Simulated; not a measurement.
Single-point calculation of InCo₃N

InCo₃N (5 atoms in the cell), computed with DFT PBE, scalar-relativistic, plane waves, PAW, spin-polarised.

The structure derives from a Materials Project entry. It belongs to a series of runs on one base structure; here: input drawn at random. Figures and captions count atoms from 1; the log counts them from 0 in places.

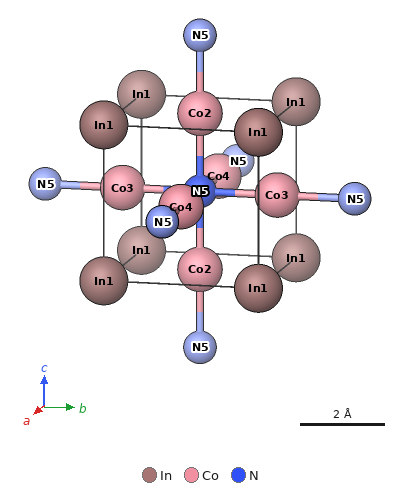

**Figure 1.** The structure (ball-and-stick view of the cell of the calculation, seen slightly off an axis; neighbours outside the cell are drawn fainter; atoms are numbered from 1 in the order of the input).

Results in brief

- outcome: converged
- space group (tolerance 0.01 Å): Pm-3m (221)
- electrons treated: 69
- free energy: −21360.4660 eV
- Fermi energy: 17.638 eV
- gap on the k-point mesh: none (metallic)
- net moment of the cell: 2.72 μB
- integrated absolute moment: 3.07 μB
- pressure: 3.09 GPa
- largest force (length of the vector): under 0.001 eV/Å
- hardware: 1 thread of Arm Neoverse N1, 90 GiB of memory available, shared host
- wall time: 11 s
- peak memory: 0.44 GiB

The input
```yaml
crystal:
  lattice:
    - [3.8271013967, 0.0, 0.0]
    - [0.0, 3.8271013967, 0.0]
    - [0.0, 0.0, 3.8271013967]
  atoms:
    - { symbol: In, position: [0.0, 0.0, 0.0] }
    - { symbol: Co, position: [0.5, 0.5, 0.0], spin: 3.0 }
    - { symbol: Co, position: [0.5, 0.0, 0.5], spin: 3.0 }
    - { symbol: Co, position: [0.0, 0.5, 0.5], spin: 3.0 }
    - { symbol: "N", position: [0.5, 0.5, 0.5] }
basis:
  ecutwfc: 420
  ecutrho_ratio: 8
kpoints:
  mp_grid: { grid: [4, 4, 4] }
hamiltonian:
  xc: pbe
scf:
  occupations: { method: gaussian, width: 0.1 }
  lower_state_search: "off"
output:
  forces: true
  stress: true
  eigenvalues: true
  populations: true
magnetization:
  spin_polarized: true
```

Run as:
```bash
dft run input.yaml --threads 1 --pin off --max-ram 1331MiB --backend cpu --events-out ev --progress --plain --runs-dir out
```

Log
```
Engine: dft, aarch64-unknown-linux-gnu
Pseudopotentials: kind: paw
Pseudopotential: In, paw, valence charge 13, recommended cutoff 420 eV (normal), In.paw
Pseudopotential: Co, paw, valence charge 17, recommended cutoff 420 eV (normal), Co.paw
Pseudopotential: N, paw, valence charge 5, recommended cutoff 420 eV (normal), N.paw
Functional definition: PBE
  parameter kappa = 0.804
  parameter beta = 0.06672455060314922
  exchange = pbe_x(kappa = kappa, mu = beta*pi^2/3)
  correlation = pbe_c(beta = beta)
Crystal: 5 atoms, lattice volume = 56.054 Å³
Basis set: ecut = 420 eV, 1045 PW (Γ), exchange–correlation on 80×80×80 points (8 copies of the dense FFT grid, shifted against one another)
Bands: 47, of which v1, the nominal top of the filled ones, is band 35 counted from 1 (34 counted from 0)
Symmetry: 48 space group operations
Space group: Pm-3m (ITA 221), of the structure as read, at distance tolerance 3.8e-5 Å
Magnetic group: BNS 221.92 (UNI 1594), of the structure as read, at distance tolerance 3.8e-5 Å
k-points: 10 of 64
Non-local potential: In, projectors of the file, l = 0: 2, l = 1: 2, l = 2: 2, l = 3: 2
Non-local potential: Co, projectors of the file, l = 0: 3, l = 1: 2, l = 2: 3, l = 3: 1
Non-local potential: N, projectors of the file, l = 0: 2, l = 1: 2, l = 2: 1
PAW form: soft (Blöchl's): semilocal exchange-correlation on the pseudo side does not see the compensation charge
PAW one-centre angular grid: In, 590 points (default); XC on 64 Gauss nodes
PAW one-centre angular grid: Co, 590 points (default); XC on 64 Gauss nodes
PAW one-centre angular grid: N, 110 points (default); XC on 64 Gauss nodes
Initial density: superposition of atomic densities (chi_scale 0.1, normalization cell, long waves kept (reshape's long-wave potential 0.01 eV rms))
Starting moments: Σ|m| = 9 μB on 3 of 5 sites
Initial wavefunctions: pseudopotential atomic-orbital guess
Functional: x = pbe(κ = 0.804, μ = 0.2195149727645171), c = pbe(β = 0.06672455060314922)
SCF iter   1: F=—  HF=-21360.445833 eV  |F-HF|=—  |Δ(HF+E_count)|=         —  Δρ=2.45e-1 (↑9.27e-2 ↓2.45e-1)  dr2=1.21e1  dr2_m=1.38e1  M=3.317 μB ∫|m|=4.166 μB  β_m=0.30  ethr=3.10e-3  ⟨swp⟩=6.4  Hψ=3362  notcnv=0  defer=10
preconditioner: auto → Resta (q_TF=auto, 2.824 Å⁻¹)  ε∞=7.8  [insulator: Δε(μ)=0.121 eV  Ē_g=12.725 eV  σ=0.100 eV  W_gap=0.54  n_scr=18 (ndim 8)  ℏωp=33.3 eV  f_vac=0.000  D(μ)=2.18/eV (n_scr^D=18)  ε∞_Penn≈7.8]
spin=Collinear: Resta preconditioning applied to the charge; magnetization (m = ρ↑ − ρ↓) channel mixes plain (no charge-response kernel on spin).
SCF iter   2: F=—  HF=-21358.747060 eV  |F-HF|=—  |Δ(HF+E_count)|=    1.70e0  Δρ=1.56e-1 (↑1.56e-1 ↓1.36e-1)  dr2=5.99e-1  dr2_m=1.06e1  M=3.840 μB ∫|m|=4.757 μB  β_m=0.30  ethr=3.10e-3  ⟨swp⟩=3.2  Hψ=2025  notcnv=0  defer=103
Mixer restart at iter 2: flushing history
spin-set hold released at iteration 2 (the charge has settled, or the pull on large starting moments outlasts its swing): the magnetisation degrees of freedom join the quasi-Newton model from the next iteration; the mixer history was flushed
SCF iter   3: F=—  HF=-21359.379642 eV  |F-HF|=—  |Δ(HF+E_count)|=   6.33e-1  Δρ=1.19e-1 (↑1.14e-1 ↓1.19e-1)  dr2=4.26e-1  dr2_m=6.81e0  M=3.520 μB ∫|m|=4.396 μB  β_m=0.61  ethr=8.69e-4  ⟨swp⟩=2.1  Hψ=1312  notcnv=0  defer=91
SCF iter   4: F=—  HF=-21361.612082 eV  |F-HF|=—  |Δ(HF+E_count)|=    2.23e0  Δρ=8.63e-2 (↑8.63e-2 ↓6.05e-2)  dr2=7.07e0  dr2_m=9.39e-2  M=2.827 μB ∫|m|=3.374 μB  β_m=0.47  ethr=6.17e-4  ⟨swp⟩=3.2  Hψ=2011  notcnv=0  defer=91
SCF iter   5: F=—  HF=-21360.453047 eV  |F-HF|=—  |Δ(HF+E_count)|=    1.16e0  Δρ=1.36e-2 (↑7.39e-3 ↓1.36e-2)  dr2=8.94e-2  dr2_m=2.93e-2  M=2.719 μB ∫|m|=3.172 μB  β_m=0.73  ethr=6.17e-4  ⟨swp⟩=3.0  Hψ=2049  notcnv=0  defer=106
SCF iter   6: F=—  HF=-21360.463589 eV  |F-HF|=—  |Δ(HF+E_count)|=   1.05e-2  Δρ=6.73e-3 (↑6.73e-3 ↓2.63e-3)  dr2=1.16e-2  dr2_m=9.24e-3  M=2.719 μB ∫|m|=3.136 μB  β_m=0.87  ethr=1.30e-4  ⟨swp⟩=1.7  Hψ=1150  notcnv=0  defer=107
SCF iter   7: F=—  HF=-21360.465915 eV  |F-HF|=—  |Δ(HF+E_count)|=   2.33e-3  Δρ=1.69e-3 (↑1.69e-3 ↓1.38e-3)  dr2=1.32e-3  dr2_m=6.05e-4  M=2.719 μB ∫|m|=3.076 μB  β_m=0.90  ethr=1.67e-5  ⟨swp⟩=1.6  Hψ=1101  notcnv=0  defer=107
SCF iter   8: F=—  HF=-21360.466167 eV  |F-HF|=—  |Δ(HF+E_count)|=   2.51e-4  Δρ=1.04e-3 (↑1.02e-3 ↓1.04e-3)  dr2=1.39e-3  dr2_m=5.01e-6  M=2.719 μB ∫|m|=3.075 μB  β_m=0.93  ethr=1.92e-6  ⟨swp⟩=2.0  Hψ=1258  notcnv=0  defer=107
SCF iter   9: F=—  HF=-21360.465947 eV  |F-HF|=—  |Δ(HF+E_count)|=   2.20e-4  Δρ=2.11e-4 (↑2.11e-4 ↓1.04e-4)  dr2=7.99e-6  dr2_m=1.07e-5  M=2.719 μB ∫|m|=3.074 μB  β_m=0.82  ethr=1.92e-6  ⟨swp⟩=2.0  Hψ=1043  notcnv=0  defer=107
SCF iter  10: F=—  HF=-21360.465969 eV  |F-HF|=—  |Δ(HF+E_count)|=   2.28e-5  Δρ=5.55e-5 (↑5.55e-5 ↓4.76e-5)  dr2=3.40e-6  dr2_m=7.68e-8  M=2.719 μB ∫|m|=3.073 μB  β_m=0.91  ethr=1.16e-8  ⟨swp⟩=2.0  Hψ=1232  notcnv=0  defer=107
SCF iter  11: F=—  HF=-21360.465969 eV  |F-HF|=—  |Δ(HF+E_count)|=   8.10e-8  Δρ=1.38e-5 (↑5.90e-6 ↓1.38e-5)  dr2=1.30e-7  dr2_m=1.08e-8  M=2.719 μB ∫|m|=3.073 μB  β_m=0.96  ethr=4.93e-9  ⟨swp⟩=1.4  Hψ=861  notcnv=0  defer=107
SCF iter  12: F=-21360.465969 eV  HF=-21360.465969 eV  |F-HF|=1.12e-8  |Δ(HF+E_count)|=   8.70e-9  Δρ=4.37e-6 (↑3.44e-6 ↓4.37e-6)  dr2=1.67e-8  dr2_m=5.49e-10  M=2.719 μB ∫|m|=3.073 μB  ethr=1.45e-10  ⟨swp⟩=9.8  Hψ=3869  notcnv=0
SCF 1 converged in 12 iterations: F = -21360.465969 eV  dr2 = 1.67e-8
  greatest PAW one-centre occupation: 1.002 electrons in one spin orbital (limit 2), on the Co atom at site 2 (counted from 0), in its partial waves of l = 1
```

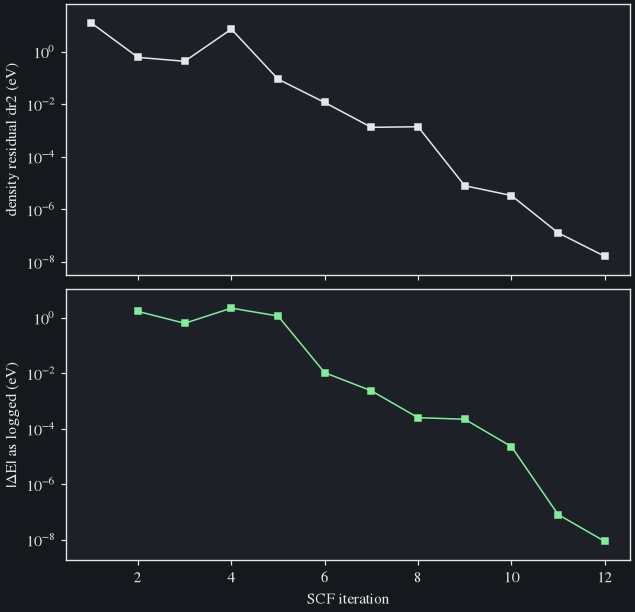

**Figure 2.** Convergence of the self-consistent field: density residual dr2 and size of the energy change against the SCF iteration. The residual comes down, with one marked jump up, by a factor of about 15, at step 4.

```
SCF converged after 12 iterations
Magnetization: 2.7186 μB (35.8593 up, 33.1407 down)
Absolute magnetization: 3.0716 μB (∫|ρ↑−ρ↓|, with the PAW one-centre terms)
Spin contamination: 0.0393 ħ² per cell (⟨S²⟩ above its minimum at these occupations)
Per-site moments (μB) at R_I (Å): [(-0.0370230241176793, 1.1162948568317193), (0.8731022729813963, 0.789339663069375), (0.8731022729813958, 0.789339663069375), (0.8731022729813959, 0.789339663069375), (0.10559788011451796, 0.789339663069375)]
Free energy (F): -21360.465969 eV
Harris-Foulkes:  -21360.465969 eV  (|F-HF|=1.12e-8)
Internal energy: -21360.455896 eV  (E = F + TS)
E sigma→0 (E₀):  -21360.460933 eV
Entropy (-TS):   -0.010073 eV (-2.015 meV/atom)
Fermi energy:    17.637567 eV
--- Per-component energies (eV) ---
  E_band       = -685.463762
  E_kinetic    = 1738.069804
  E_local      = -10373.874114  (includes V_loc(G=0)·N_el)
  E_nonlocal   = 1793.217911
  E_hartree    = 4376.902103
  E_xc         = -751.888632
  E_vxc        = -791.015784  (∫ρ·V_xc dr)
  E_paw        = -8837.982895  (= ΣΔE_a)
  E_vpaw       = -1805.650646  (= ΣTr[D̂ρ^β])
  E_aug_tail   = -0.000009  (compensation charges beyond the density's cutoff)
  E_ewald      = -9304.900065
  E_smearing   = -0.010073  (= −TS)
  E_closure    = 0.000000  (closes the sum)
  Σ components = -21360.465969   (vs F -21360.465969, Δ=0.00e0)
--- Forces (eV/Å), atoms counted from 1 ---
  atom   1  In    -0.00000000    -0.00000000     0.00000000
  atom   2  Co     0.00000000     0.00000000     0.00000000
  atom   3  Co     0.00000000    -0.00000000    -0.00000000
  atom   4  Co     0.00000000     0.00000000    -0.00000000
  atom   5  N      0.00000000    -0.00000000     0.00000000
  max |Σ_I F_I| component: 4.53e-28 eV/Å
--- Stress (GPa, compression-positive) ---
        3.087309      -0.000000       0.000000
        0.000000       3.087309       0.000000
        0.000000      -0.000000       3.087309
  P = ⅓ Tr σ = 3.0873 GPa (30.873 kbar)
--- Band table (eV; the first three rows and the last of 20) ---
  k-point 0 ↑: bands = ["-77.8949", "-77.8754", "-77.8754", "-41.7042", "-41.7042", "-41.7042", "-40.9449", "-40.9449", "-40.9449", "-40.9343", "-40.9343", "-40.9343", "0.0538", "2.9261", "2.9261", "3.0225", "3.0225", "3.0225", "8.6466", "12.1744", "12.1744", "12.1744", "13.9305", "13.9305", "13.9305", "14.4966", "14.4966", "16.0513", "16.0513", "16.3549", "16.3549", "16.3549", "16.6597", "16.6597", "16.6597", "17.0269", "18.9301", "20.1005", "20.1005", "20.1005", "23.2684", "23.2684", "27.1438", "28.1282", "28.1282", "28.1282", "32.3414"]
  k-point 1 ↑: bands = ["-77.8924", "-77.8779", "-77.8755", "-41.7035", "-41.7035", "-41.7032", "-40.9470", "-40.9438", "-40.9438", "-40.9362", "-40.9362", "-40.9347", "0.2884", "2.9429", "2.9984", "3.0175", "3.0175", "3.0283", "8.8171", "11.2526", "11.9277", "11.9277", "13.9456", "13.9690", "14.1561", "14.1561", "14.8207", "15.8788", "16.0363", "16.1295", "16.1295", "16.2776", "16.6602", "16.6893", "16.6893", "16.7875", "19.1272", "19.2823", "20.9521", "20.9521", "23.4678", "25.3198", "26.2709", "26.9009", "26.9009", "29.2559", "31.0864"]
  k-point 2 ↑: bands = ["-77.8885", "-77.8820", "-77.8754", "-41.7027", "-41.7027", "-41.7021", "-40.9492", "-40.9411", "-40.9411", "-40.9397", "-40.9397", "-40.9351", "0.5508", "2.9596", "3.0125", "3.0125", "3.0341", "3.0697", "8.6299", "11.7376", "11.7376", "11.7838", "12.2251", "14.0101", "14.2631", "14.2631", "15.3346", "15.6060", "15.9503", "16.0243", "16.0243", "16.1978", "16.4279", "16.6607", "16.7468", "16.7468", "19.1140", "19.4464", "21.9131", "21.9131", "24.2157", "24.4216", "25.7381", "25.7381", "27.2783", "29.3130", "31.0646"]
  k-point 9 ↓: bands = ["-76.7865", "-76.7865", "-76.7865", "-40.6410", "-40.4957", "-40.4957", "-39.9604", "-39.9604", "-39.9604", "-39.8780", "-39.8780", "-39.8780", "1.7157", "2.8979", "2.8979", "2.8979", "3.1395", "3.1395", "9.7999", "9.7999", "9.7999", "11.6396", "14.9731", "14.9731", "14.9731", "15.8192", "15.8192", "15.8192", "16.2603", "16.2603", "16.2603", "17.1937", "17.1937", "17.9803", "17.9803", "17.9803", "19.3966", "19.3966", "19.3966", "19.9740", "25.7603", "25.7603", "25.7603", "26.7069", "33.4920", "33.4920", "33.4920"]
--- Löwdin populations: 5 sites ---
  site symbol       q [e]    m [muB]
     0     In     13.6206    -0.0940
     1     Co     16.4074     0.9055
     2     Co     16.4074     0.9055
     3     Co     16.4074     0.9055
     4      N      5.7791     0.1536
  spilling = 0.005479 (of n_electrons = 69.000000)
```

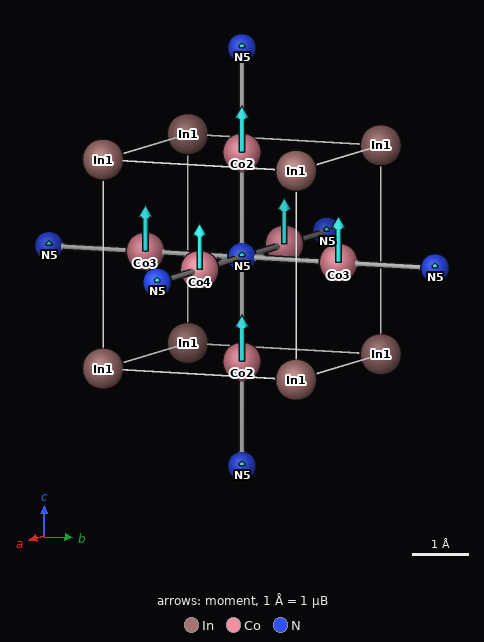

**Figure 3.** Magnetic moments of the sites as teal arrows (ball-and-stick view of the cell of the calculation, seen slightly off an axis; bonded neighbours outside the cell are drawn too; atoms are numbered from 1 in the order of the input); small moments hardly show. The run is collinear, so the axis drawn is arbitrary. Site moments: all 3 Co atoms (0.87 μB); N5 (0.11 μB). They are counted near the atoms and needn't add up to the moment of the cell.

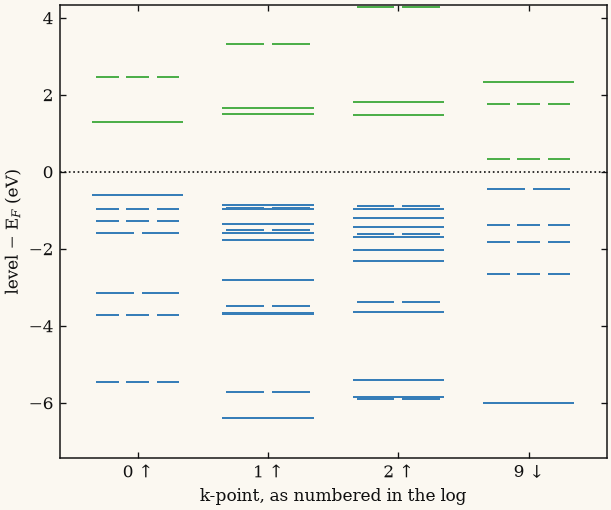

**Figure 4.** Kohn–Sham levels near the Fermi level (dotted) at the few k-points that the log prints; levels within 0.02 eV of each other stand side by side. The system is metallic on the full mesh.
